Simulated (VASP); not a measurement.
# MnAs: structure and properties in VASP, part 2 of 2

Aim: relax MnAs with PBE + D3(BJ) + U, compute its properties on that cell and hold them against experiment. The start is a cell from a database of measured crystal structures.

VASP 6.6.1; PBE with D3(BJ), DFT+U (Mn d 3 eV), spin-polarised from a ferromagnetic start; plane waves and PAW (Mn_pv, As).

Still holding for the runs below: The magnetic state follows from one typed start and may not be the lowest. A U on the itinerant d states of such a compound is hard to justify; it moves the bands at the Fermi level and favours large moments.

So far, moment of the cell, from the last line of the log (μB): step 2 (relaxing cell and atoms (PBE + D3(BJ) + U)) 7.99; step 3 (second relaxation) 7.99; step 6 (density of states (PBE + D3(BJ) + U)) 7.98. The relaxed cell has a = 3.762, c = 5.971 Å (conventional setting).

The database entry behind the starting cell differs from later determinations by our own check (0.1 to 0.3 % short, probably kX units), so it need not match the best structure at ambient conditions.

### 7. Optical spectrum (PBE + D3(BJ) + U) (continued)

These are independent-particle spectra without excitons or local fields, and fine structure depends on the mesh and on CSHIFT. The intraband (Drude) part is not in this spectrum.

Numbers from this step:

| Quantity | Value |
| --- | --- |
| SCF cycles | 16 |
| bands | 50 |
| free energy (TOTEN) | -26.29 eV |
| energy at zero smearing | -26.28 eV |
| Fermi energy | 6.314 eV |
| pressure | -0.2365 GPa |
| moment of the cell, from the last line of the log | 7.938 μB |

The imaginary dielectric function has structure finer than the step of the table below, so its rows give means over 1 eV, whole bins alone (the curve runs from 0 to 25.0 eV). Peaks (eV: height): xx 0.8: 25.9, 1.6: 21.3; zz 0.8: 89.6.

Table of imaginary dielectric function by photon energy; means over each step:

| photon energy (eV) | xx | zz |
| --- | --- | --- |
| 1 | 19.4 | 41.1 |
| 2 | 14.0 | 12.4 |
| 3 | 9.36 | 12.3 |
| 4 | 7.76 | 8.39 |
| 5 | 8.58 | 7.63 |
| 6 | 7.71 | 6.41 |
| 7 | 4.58 | 3.94 |
| 8 | 3.56 | 3.81 |
| 9 | 3.23 | 2.54 |
| 10 | 2.55 | 2.68 |
| 11 | 1.80 | 1.96 |
| 12 | 1.44 | 1.52 |
| 13 | 1.14 | 1.14 |
| 14 | 0.754 | 0.872 |
| 15 | 0.588 | 0.658 |
| 16 | 0.465 | 0.515 |
| 17 | 0.397 | 0.403 |
| 18 | 0.348 | 0.372 |
| 19 | 0.318 | 0.291 |
| 20 | 0.293 | 0.259 |
| 21 | 0.271 | 0.262 |
| 22 | 0.234 | 0.241 |
| 23 | 0.212 | 0.182 |
| 24 | 0.203 | 0.206 |

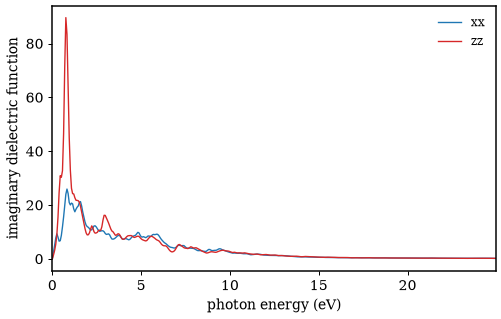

Imaginary dielectric function, plotted against photon energy.

Real dielectric function against photon energy:

| photon energy (eV) | xx | zz |
| --- | --- | --- |
| 0 | 35.2 | 56.7 |
| 2 | 3.87 | 2.09 |
| 4 | 2.66 | 0.646 |
| 6 | -2.33 | -2.77 |
| 8 | -1.73 | -1.42 |
| 10 | -1.70 | -1.40 |
| 12 | -1.01 | -0.919 |
| 14 | -0.577 | -0.618 |
| 16 | -0.190 | -0.272 |
| 18 | 0.105 | 0.0134 |
| 20 | 0.277 | 0.237 |
| 22 | 0.392 | 0.364 |
| 24 | 0.462 | 0.451 |

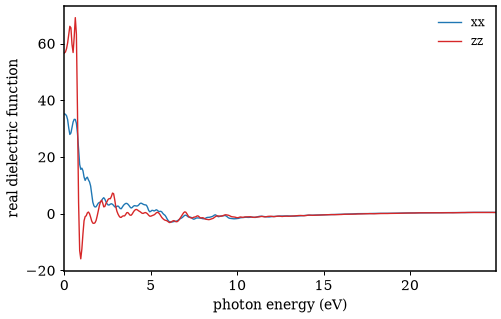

Real dielectric function against photon energy.

### 8. Electric field gradients (PBE + D3(BJ) + U)

Field gradients probe how far the charge around each nucleus departs from cubic symmetry; LASPH keeps the non-spherical terms inside the spheres.

Input file INCAR:

```
SYSTEM = MnAs
PREC = Accurate
ENCUT = 400
EDIFF = 1E-07
NELM = 100
ISMEAR = 0
SIGMA = 0.05
LREAL = .FALSE.
ALGO = Normal
GGA = PE
IVDW = 12
NBANDS = 26
ISPIN = 2
MAGMOM = 4.131 4.131 -0.197 -0.197
LDAU = .TRUE.
LDAUTYPE = 2
LDAUL = 2 -1
LDAUU = 3 0
LDAUJ = 0 0
LDAUPRINT = 1
LASPH = .TRUE.
LMAXMIX = 4
LORBIT = 11
LWAVE = .FALSE.
LCHARG = .FALSE.
KPAR = 4
LEFG = .TRUE.
```

Input file POSCAR:

```
MnAs
1.0
    3.7619062128      0.0000000000      0.0000000000
   -1.8809531064      3.2579063469      0.0000000000
    0.0000000000      0.0000000000      5.9710216440
Mn As
2 2
Direct
    0.0000000000      0.0000000000      0.0000000000
    0.0000000000      0.0000000000      0.5000000000
    0.3333333333      0.6666666667      0.2500000000
    0.6666666667      0.3333333333      0.7500000000
```

Input file KPOINTS:

```
Automatic mesh
0
Gamma
6 6 4
0 0 0
```

The projector-augmented-wave data sets are Mn_pv and As (PBE family, release 64).

Command:

```sh
$ mpirun -np 4 vasp_std
```

Elapsed: 24 s, on 4 MPI ranks of Intel Xeon Platinum 8259CL at 2.50GHz (Skylake/Cascade Lake), shared host; peak memory 0.89 GiB; 92 s of CPU time.

This step gave:

```yaml
scf_cycles: 17
bands: 26
irreducible_k_points: 21
free_energy_toten: -26.25 eV
energy_at_zero_smearing: -26.25 eV
fermi_energy: 6.266 eV
pressure: -0.009000 GPa
moment_of_the_cell_from_the_last_line_of_the_log: 7.993 μB
```

Electric field gradients, by row:

| atom | Vxx (V/Å²) | Vyy (V/Å²) | Vzz (V/Å²) | asymmetry |
| --- | --- | --- | --- | --- |
| Mn1 | 5.383 | 5.373 | -10.76 | 0.001 |
| Mn2 | 5.383 | 5.373 | -10.76 | 0.001 |
| As3 | 0.519 | 0.518 | -1.037 | 0 |
| As4 | 0.519 | 0.518 | -1.037 | 0 |

The largest gradient, -10.76 V/Å², sits on Mn1 and like sites; times the quadrupole moment of a nucleus that has one, it gives the coupling that NMR and NQR see.

### 9. Outcome

```json
{
 "relaxed volume": "18.30 Å³/atom",
 "relaxed conventional cell a, b, c": "3.762, 3.762, 5.971 Å; angles 90.0, 90.0, 120.0°",
 "space group after relaxing, within 0.02 Å": "P6_3/mmc (No. 194)",
 "moment of the cell (9×9×5 mesh)": "7.98 μB",
 "largest site moment (9×9×5 mesh)": "4.13 μB on Mn1",
 "band gap": "none, a metal",
 "DOS at the Fermi level": "0.982 states/eV/cell",
 "largest field gradient Vzz": "-10.76 V/Å² on Mn1"
}
```

With PBE + D3(BJ) + U, MnAs relaxes to 18.30 Å³/atom in space group P6_3/mmc, comes out as a metal and keeps moments of up to 4.13 μB (9×9×5 mesh). Against the listed cell the volume lies +7.9 % (a +1.4 %, c +4.9 %). Band structure (PBE + D3(BJ) + U), spin up: Of the bands kept, 5 cross the Fermi level on this path. Band structure (PBE + D3(BJ) + U), spin down: Of the bands kept, 4 cross the Fermi level on this path. Spin-orbit coupling is left out; it would split some degenerate bands. The k-sampling is coarse for a metal, so the Fermi level, moments, pressures and the shape of the cell carry errors. Only the typed magnetic starts were tried, so the magnetic ground state may differ and with it the other results. In such a metal, moments, volume and the states at the Fermi level hinge on the chosen U. No search among competing phases was made, and a listed structure need not be the one stable at ambient conditions. All values are for a static lattice at zero temperature.

Computed beside measured:

| quantity | measured | PBE with D3(BJ), DFT+U |
| --- | --- | --- |
| lattice constant a (Å) | 3.72132 | 3.762 (+1.1 %) |
| lattice constant c (Å) | 5.70548 | 5.971 (+4.7 %) |
| moment of Mn (spin moment of the cell, by atom) (μB) | 3.4 | 3.99 (+17.3 %) |

Measured values from pmc:11337163 (2024) and arxiv:2408.07781 (2024).

How well it matches: The lattice constant a is off by +1.1 %. The lattice constant c is off by +4.7 %. The moment of Mn is off by +17.3 %. Zero-point motion and thermal expansion (measured at up to 298 K) are not in the computed lattice constants.

[Lines on the potential files, build, host, timing and source positions are cut from VASP's logs without a mark.]

[Logs are printed without paths, hosts, clocks, repeated set-up lines and the standing remarks that a program may print on its own settings, such as how far it seeks lower states.]

[Hosts, paths, dates, database ids (printed as entryN), source tags and the programs' standing remarks are cut or masked in the printed files.]

[A measured line is paired with the nearest computed mode of its activity, which favours agreement.]

[In band tables of VASP the shares of atoms and orbitals are scaled to a sum of 1 inside the atoms' spheres.]
